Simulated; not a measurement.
**CsPbBr3: one change and its effect**

System: CsPbBr3 (Amm2, 5 atoms in the cell).
Method of run 1: DFT PBE, scalar-relativistic, plane waves, PAW, no spin polarisation.

The structure derives from an entry of the Crystallography Open Database. Text and figures count atoms from 1; the logs count them from 0 in places.

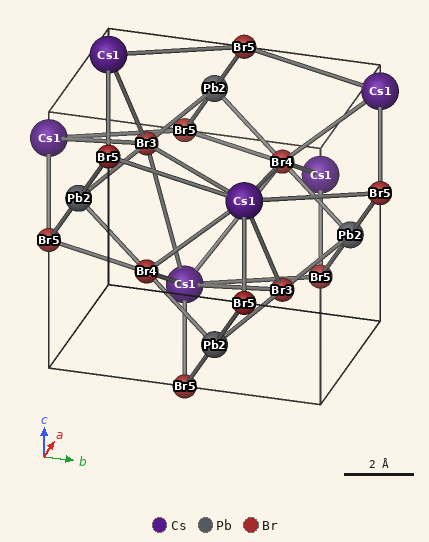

Figure 1. The structure (ball-and-stick view of the cell 2 times as large as that of the calculation, set on its symmetry axes, seen at an oblique angle; atoms are numbered from 1 in the order of the input). An atom can appear more than once, as a periodic image.

The input, run 1:
```yaml
crystal:
  lattice:
    - [5.87, 0.0, 0.0]
    - [0.0, 5.87, 0.0]
    - [0.0, 0.0, 5.87]
  atoms:
    - { symbol: Cs, position: [-0.1022146508, -0.1022146508, 0.0] }
    - { symbol: Pb, position: [0.5, 0.5, 0.5] }
    - { symbol: Br, position: [0.0, 0.5, 0.5] }
    - { symbol: Br, position: [0.5, 0.0, 0.5] }
    - { symbol: Br, position: [0.5, 0.5, 0.0] }
basis:
  ecutwfc: 420
kpoints:
  mp_grid: { grid: [6, 6, 6] }
hamiltonian:
  xc: pbe
scf:
  occupations: { method: gaussian, width: 0.05 }
output:
  forces: true
  stress: true
  eigenvalues: true
```

Launched with:
```bash
dft run input.yaml --threads 1 --pin off --max-ram 2560MiB --backend cpu --events-out ev --progress --plain --runs-dir out
```

Hardware: 1 thread of Arm Neoverse V1, 24 GiB of memory available, shared host.

Output, shortened to warnings, some set-up lines, iterations and results (run 1):
```
Basis set: ecut = 420 eV, 3911 PW (Γ), exchange–correlation on 80×80×80 points (8 copies of the dense FFT grid, shifted against one another)
Symmetry: 4 space group operations
k-points: 52 of 216 (time reversal used)
Initial density: superposition of atomic densities (neutral atoms: chi_scale 0, normalization atom), corrected by the library's trained network
[...]
SCF iter   1: F=—  HF=-25933.066362 eV  |F-HF|=—  |Δ(HF+E_count)|=         —  Δρ=5.81e-4  dr2=1.38e-3  ethr=1.77e-3  ⟨swp⟩=8.0  Hψ=7759  notcnv=0
SCF iter   2: F=—  HF=-25933.066315 eV  |F-HF|=—  |Δ(HF+E_count)|=   4.73e-5  Δρ=2.56e-4  dr2=2.03e-4  ethr=3.14e-6  ⟨swp⟩=3.4  Hψ=3778  notcnv=0  defer=4
SCF iter   3: F=—  HF=-25933.066440 eV  |F-HF|=—  |Δ(HF+E_count)|=   1.25e-4  Δρ=1.08e-4  dr2=3.53e-5  ethr=4.62e-7  ⟨swp⟩=2.0  Hψ=2427  notcnv=0  defer=4
SCF iter   4: F=—  HF=-25933.066505 eV  |F-HF|=—  |Δ(HF+E_count)|=   6.49e-5  Δρ=4.15e-5  dr2=5.40e-6  ethr=8.02e-8  ⟨swp⟩=2.0  Hψ=2011  notcnv=0  defer=4
SCF iter   5: F=—  HF=-25933.066511 eV  |F-HF|=—  |Δ(HF+E_count)|=   6.68e-6  Δρ=7.46e-6  dr2=1.49e-7  ethr=1.23e-8  ⟨swp⟩=2.0  Hψ=2046  notcnv=0  defer=4
SCF iter   6: F=-25933.066512 eV  HF=-25933.066512 eV  |F-HF|=5.14e-9  |Δ(HF+E_count)|=   2.47e-7  Δρ=2.05e-6  dr2=1.04e-8  ethr=2.27e-10  ⟨swp⟩=10.4  Hψ=7941  notcnv=0
SCF 1 converged in 6 iterations: F = -25933.066512 eV  dr2 = 1.04e-8
SCF converged after 6 iterations
Free energy (F): -25933.066512 eV
Harris-Foulkes:  -25933.066512 eV  (|F-HF|=5.14e-9)
Internal energy: -25933.066512 eV  (E = F + TS)
E sigma→0 (E₀):  -25933.066512 eV
Fermi energy:    4.495528 eV
--- Per-component energies (eV) ---
  E_band       = -242.022070
  E_kinetic    = 831.666126
  E_local      = -2727.315674  (includes V_loc(G=0)·N_el)
  E_nonlocal   = 591.430457
  E_hartree    = 1009.765676
  E_xc         = -1190.576021
  E_vxc        = -571.836520  (∫ρ·V_xc dr)
  E_paw        = -22209.539293  (= ΣΔE_a)
  E_vpaw       = -385.499583  (= ΣTr[D̂ρ^β])
  E_aug_tail   = 0.000048  (compensation charges beyond the density's cutoff)
  E_ewald      = -2238.497831
  E_smearing   = -0.000000  (= −TS)
  E_closure    = 0.000000  (closes the sum)
  Σ components = -25933.066512   (vs F -25933.066512, Δ=0.00e0)
--- Forces (eV/Å), atoms counted from 1 ---
  atom   1  Cs     0.44095714     0.44095714     0.00000000
  atom   2  Pb    -0.11008012    -0.11008012     0.00000000
  atom   3  Br    -0.03892487    -0.00414029     0.00000000
  atom   4  Br    -0.00414029    -0.03892487     0.00000000
  atom   5  Br    -0.28782313    -0.28782313     0.00000000
  max |Σ_I F_I| component: 1.13e-5 eV/Å
--- Stress (GPa, compression-positive) ---
        2.334169       0.774335       0.000000
        0.774335       2.334169       0.000000
        0.000000       0.000000       1.997630
  P = ⅓ Tr σ = 2.2220 GPa (22.220 kbar)
```

Run 2 used a changed input.

The two runs side by side:

| quantity | run 1 | run 2 |
| --- | --- | --- |
| outcome | converged | converged |
| free energy per atom (eV) | −5186.6133 | −5186.6395 |
| gap on the mesh (eV) | 1.51 | 1.52 |
| pressure (GPa) | 2.22 | 1.61 |
| largest force (eV/Å) | 0.624 | 0.113 |
| SCF iterations | 6 | 6 |
| irreducible k-points | 52 | 52 |
| plane waves at Γ | 3911 | 3911 |
| wall time (shared host) | 25 s | 25 s |

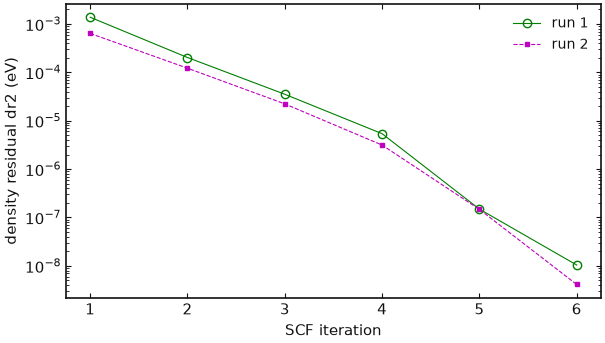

Figure 2. Convergence of the two runs: density residual dr2 against the SCF iteration. Run 1 takes 6 iterations in all, and run 2 takes 6.

Which change of the input explains these differences?

The change (lines with − go, lines with + come):
```diff
-    - { symbol: Cs, position: [-0.1022146508, -0.1022146508, 0.0] }
+    - { symbol: Cs, position: [-0.0511073254, -0.0511073254, 0.0] }
```

With the same functional and potentials, run 2 lies 26.2 meV per atom lower. The pressure goes from 2.22 to 1.61 GPa. The largest force goes from 0.624 to 0.113 eV/Å. The number of SCF iterations is the same.

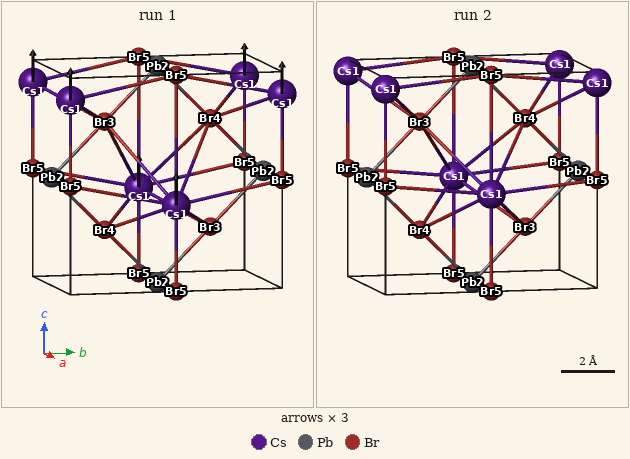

Figure 3. The two input geometries at one scale (ball-and-stick view of the cell 2 times as large as that of the calculation, set on its symmetry axes, seen slightly off an axis). The black arrows on the first give the shifts of the atoms relative to the cell, magnified 3 times. The largest move is that of Cs1, 0.42 Å. Pb and Br stay in place. The cell stays as it was. Among the contacts that change: Cs1–Br5 3.302 → 3.726 Å, Cs1–Br3 4.634 → 4.378 Å.

Output, shortened to warnings, some set-up lines, iterations and results (run 2):
```
Basis set: ecut = 420 eV, 3911 PW (Γ), exchange–correlation on 80×80×80 points (8 copies of the dense FFT grid, shifted against one another)
Symmetry: 4 space group operations
k-points: 52 of 216 (time reversal used)
Initial density: superposition of atomic densities (neutral atoms: chi_scale 0, normalization atom), corrected by the library's trained network
[...]
SCF iter   1: F=—  HF=-25933.197516 eV  |F-HF|=—  |Δ(HF+E_count)|=         —  Δρ=4.64e-4  dr2=6.39e-4  ethr=1.77e-3  ⟨swp⟩=7.8  Hψ=7667  notcnv=0
SCF iter   2: F=—  HF=-25933.197446 eV  |F-HF|=—  |Δ(HF+E_count)|=   6.95e-5  Δρ=2.17e-4  dr2=1.22e-4  ethr=1.45e-6  ⟨swp⟩=3.2  Hψ=3937  notcnv=0  defer=5
SCF iter   3: F=—  HF=-25933.197528 eV  |F-HF|=—  |Δ(HF+E_count)|=   8.18e-5  Δρ=9.37e-5  dr2=2.23e-5  ethr=2.78e-7  ⟨swp⟩=2.0  Hψ=2425  notcnv=0  defer=5
SCF iter   4: F=—  HF=-25933.197590 eV  |F-HF|=—  |Δ(HF+E_count)|=   6.19e-5  Δρ=2.99e-5  dr2=3.14e-6  ethr=5.07e-8  ⟨swp⟩=2.0  Hψ=2028  notcnv=0  defer=5
SCF iter   5: F=—  HF=-25933.197594 eV  |F-HF|=—  |Δ(HF+E_count)|=   4.17e-6  Δρ=7.31e-6  dr2=1.47e-7  ethr=7.13e-9  ⟨swp⟩=2.0  Hψ=2083  notcnv=0  defer=5
SCF iter   6: F=-25933.197595 eV  HF=-25933.197595 eV  |F-HF|=6.25e-9  |Δ(HF+E_count)|=   1.73e-7  Δρ=1.28e-6  dr2=4.12e-9  ethr=2.27e-10  ⟨swp⟩=10.5  Hψ=7432  notcnv=0
SCF 1 converged in 6 iterations: F = -25933.197595 eV  dr2 = 4.12e-9
SCF converged after 6 iterations
Free energy (F): -25933.197595 eV
Harris-Foulkes:  -25933.197595 eV  (|F-HF|=6.25e-9)
Internal energy: -25933.197595 eV  (E = F + TS)
E sigma→0 (E₀):  -25933.197595 eV
Fermi energy:    4.580499 eV
--- Per-component energies (eV) ---
  E_band       = -240.629249
  E_kinetic    = 830.483229
  E_local      = -2676.440198  (includes V_loc(G=0)·N_el)
  E_nonlocal   = 591.246884
  E_hartree    = 985.351209
  E_xc         = -1190.078396
  E_vxc        = -571.163964  (∫ρ·V_xc dr)
  E_paw        = -22209.493975  (= ΣΔE_a)
  E_vpaw       = -385.456635  (= ΣTr[D̂ρ^β])
  E_aug_tail   = 0.000048  (compensation charges beyond the density's cutoff)
  E_ewald      = -2264.266395
  E_smearing   = -0.000000  (= −TS)
  E_closure    = -0.000000  (closes the sum)
  Σ components = -25933.197595   (vs F -25933.197595, Δ=0.00e0)
--- Forces (eV/Å), atoms counted from 1 ---
  atom   1  Cs     0.07965736     0.07965736     0.00000000
  atom   2  Pb    -0.04737601    -0.04737601     0.00000000
  atom   3  Br    -0.02167507     0.00762484     0.00000000
  atom   4  Br     0.00762484    -0.02167507     0.00000000
  atom   5  Br    -0.01824450    -0.01824450     0.00000000
  max |Σ_I F_I| component: 1.34e-5 eV/Å
--- Stress (GPa, compression-positive) ---
        1.623175       0.138993       0.000000
        0.138993       1.623175       0.000000
        0.000000       0.000000       1.589109
  P = ⅓ Tr σ = 1.6118 GPa (16.118 kbar)
```

For both runs: Spin–orbit coupling is left out, which matters for Pb.
